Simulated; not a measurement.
# C7H5O2Ru: single-point calculation

- system: C7H5O2Ru (RuCp(CO)2), multiplicity 4
- method: UKS PBE0-D4/def2-TZVP

The geometry comes from this level: PBE-D4/def2-SVP.

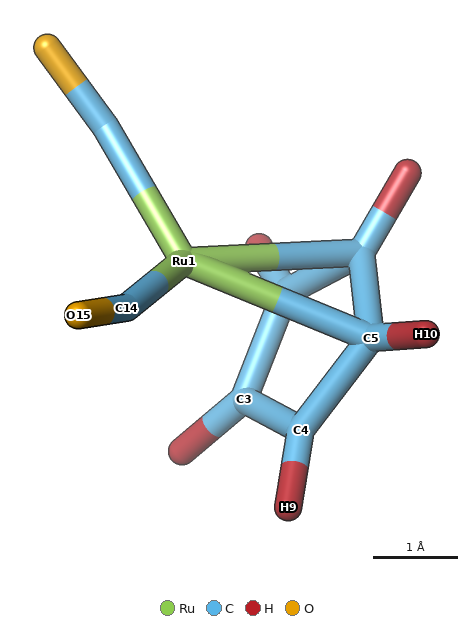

Fig. 1: The structure as given in the input (stick view, seen at a tilt; atoms are numbered from 1 in the order of the input). Sticks mark near contacts.

### Input
```yaml
crystal:
  periodic: [false, false, false]
  atoms:
    - {symbol: Ru, position_ang: [0.013255, 0.006818, -1.000044]}
    - {symbol: C, position_ang: [1.211168, -0.045576, 1.190359]}
    - {symbol: C, position_ang: [0.334050, -1.180684, 1.151170]}
    - {symbol: C, position_ang: [-1.022503, -0.712031, 1.151792]}
    - {symbol: C, position_ang: [-0.985162, 0.708175, 1.079662]}
    - {symbol: C, position_ang: [0.404190, 1.122579, 1.102574]}
    - {symbol: H, position_ang: [2.306818, -0.076374, 1.211080]}
    - {symbol: H, position_ang: [0.647544, -2.232869, 1.177173]}
    - {symbol: H, position_ang: [-1.922241, -1.338243, 1.139463]}
    - {symbol: H, position_ang: [-1.854513, 1.377264, 1.059104]}
    - {symbol: H, position_ang: [0.765171, 2.158723, 1.101988]}
    - {symbol: C, position_ang: [1.497288, 0.469524, -2.113790]}
    - {symbol: O, position_ang: [2.211002, 0.715365, -3.008546]}
    - {symbol: C, position_ang: [-1.451400, -0.400351, -2.160993]}
    - {symbol: O, position_ang: [-2.154666, -0.572322, -3.080981]}
basis:
  gaussian: {orbitals: def2-TZVP, initial_orbitals: start.molden}
magnetization: {spin_polarized: true, initial_magnetization: 3}
hamiltonian: {xc: pbe0, dispersion: d4}
scf: {omitted_lower_state_checks: [starts]}
output: {orbitals: {seedname: orbitals}}
```

Machine: 4 threads of Arm Neoverse V2, 23 GiB of memory available, shared host.

Launched with:
```bash
dft run in.yaml --threads 4 --pin off --events-out ev --progress --plain --max-ram 6963MiB
```

### The program's output
```
Functional definition: PBE0
  name "PBE0"
  cite "Adamo & Barone, J. Chem. Phys. 110, 6158 (1999) doi:10.1063/1.478522"
  cite "Perdew, Burke & Ernzerhof, Phys. Rev. Lett. 77, 3865 (1996) doi:10.1103/PhysRevLett.77.3865"
  parent pbe
  parameter a = 0.25
  parameter kappa = 0.804
  parameter beta = 0.06672455060314922
  exchange = (1 - a)*pbe_x(kappa = kappa, mu = beta*pi^2/3) + a*exact_x
  correlation = pbe_c(beta = beta)
these checks for a lower state are left out or cut short: starts
2160 factors; their error is unknown
mean field evaluation 1: about -14001.5541 eV, gradient 1.3e2 eV
mean field evaluation 2: about -14007.2193 eV, gradient 5.1e0 eV
mean field evaluation 4: about -14007.4162 eV, gradient 4.8e-1 eV
mean field evaluation 8: about -14007.4181 eV, gradient 1.3e-4 eV
mean field -14007.41807425 eV, -514.7631196596 hartree, gradient 1.7e-5 eV, S^2 3.762868; 0 other end points of the search recorded, 0 dependent functions left out
reference -14007.41812012 eV, -514.7631213454 hartree; 41, 38 occupied and 308, 311 virtual orbitals, 2160 factors
Total energy: -14007.85873392 eV, -514.7793136037 hartree
Checks for a lower state left out: starts
```

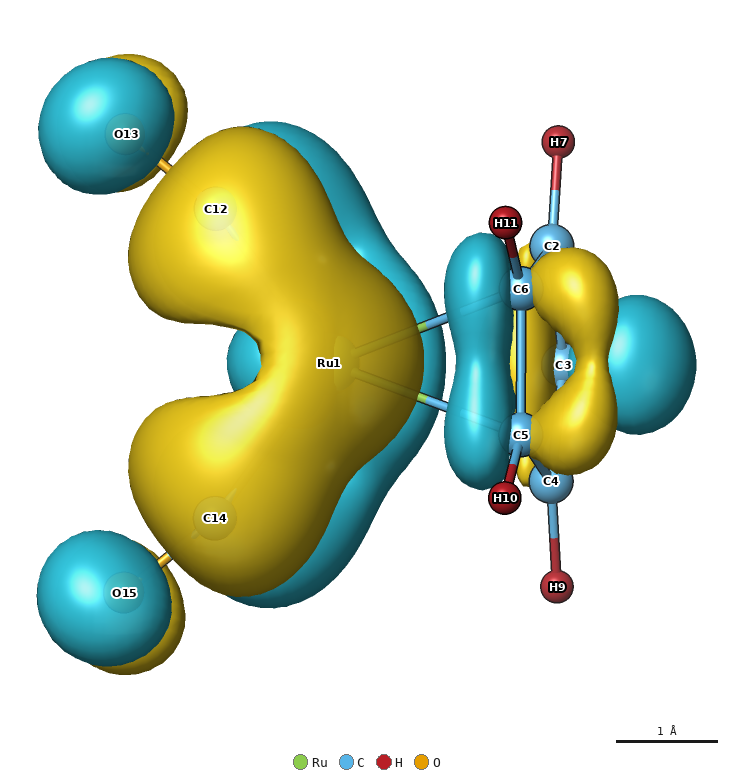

Fig. 2: The LUMO (α) at ±0.08 Å⁻³ᐟ² (yellow and cyan are the two phases), seen face on. It lies mainly on Ru1 (30 %), C12 (20 %), C14 (20 %), O13 (10 %) and O15 (10 %). Its energy is −1.23 eV.

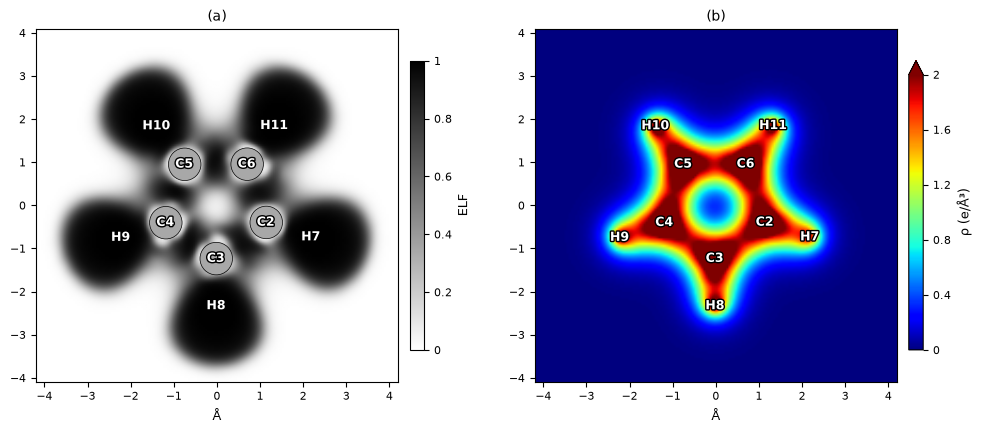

Fig. 3: (a) electron localisation function; (b) electron density on the plane of atoms C3, C4 and C5. Grey discs, where drawn, cover atomic cores. The section cuts through C and H sites. C–H (1.10 Å): ρ is about 2 e/Å³ halfway; the ELF climbs to about 1 towards the hydrogen, as it does in any bond to H; a covalent bond by its length.

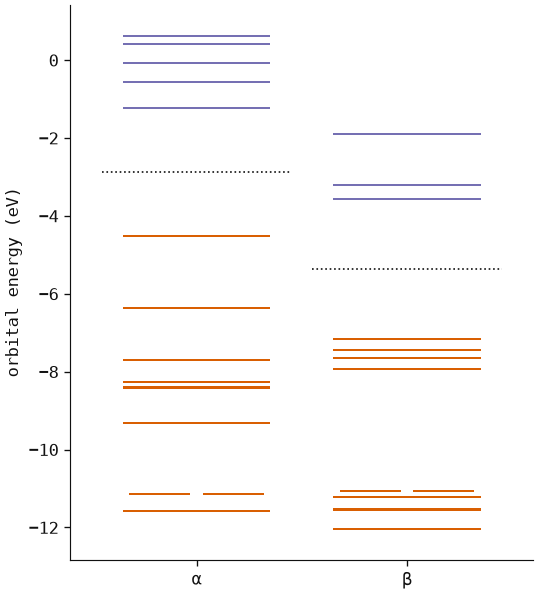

Fig. 4: Orbital energies near the frontier for α and β spins; the dotted line parts filled from empty levels, and levels within 0.02 eV of each other stand side by side. α: highest filled −4.53 eV, lowest empty −1.23 eV, 3.30 eV apart; β: highest filled −7.16 eV, lowest empty −3.58 eV, 3.58 eV apart.

### Summary

- outcome: converged
- total energy: −14007.8587 eV
- mean-field energy: −14007.4181 eV
- dispersion energy: −0.4406 eV
- ⟨S²⟩: 3.763
- SCF solution under orbital rotations: stable
- HOMO (either spin): −4.53 eV
- LUMO (either spin): −3.58 eV
- wall time: 37 s (CPU time 2.4 min)
- peak memory: 1.6 GiB
